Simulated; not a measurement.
# Hf: phonon widths from electron–phonon coupling

Hf in the cubic space group Fm3̄m, a = 4.416 Å. Computed with PBEsol: phonons by linear response on 4 × 4 × 4 wavevectors and couplings interpolated to a 20 × 20 × 20 mesh, at the computed lattice constants. The area of each dot shows the half width of that phonon.

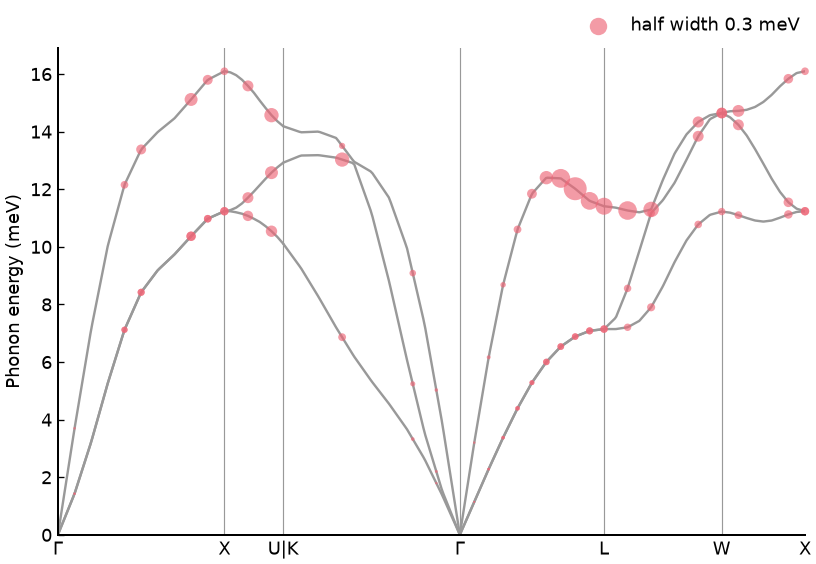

Phonons decay into electron–hole pairs, which gives them a width. The largest half width on these lines is 0.52 meV, for a phonon of 12.0 meV between L and Γ, about 20 % of the way from L. Dots stand at the 28 wavevectors for which widths are at hand; bare stretches of the lines say nothing on damping. Summed over the whole zone the coupling constant is λ = 1.10. Halving the mesh of the coupling within this run changes λ by 8 %, so it is settled no better than that.

Spin–orbit coupling is left out; with Hf in the crystal it can change these values noticeably.

This is not the usual form of Hf, which has the space group P6₃/mmc.

Cost of the run (DFPT phonons and electron-phonon coupling, PBEsol, Hf, 1 atom, k-mesh 16×16×16, cutoff 420 eV, q-mesh 4×4×4, dense mesh 20×20×20): 6.5 min of wall time on 4 threads of Arm Neoverse V1, shared host.
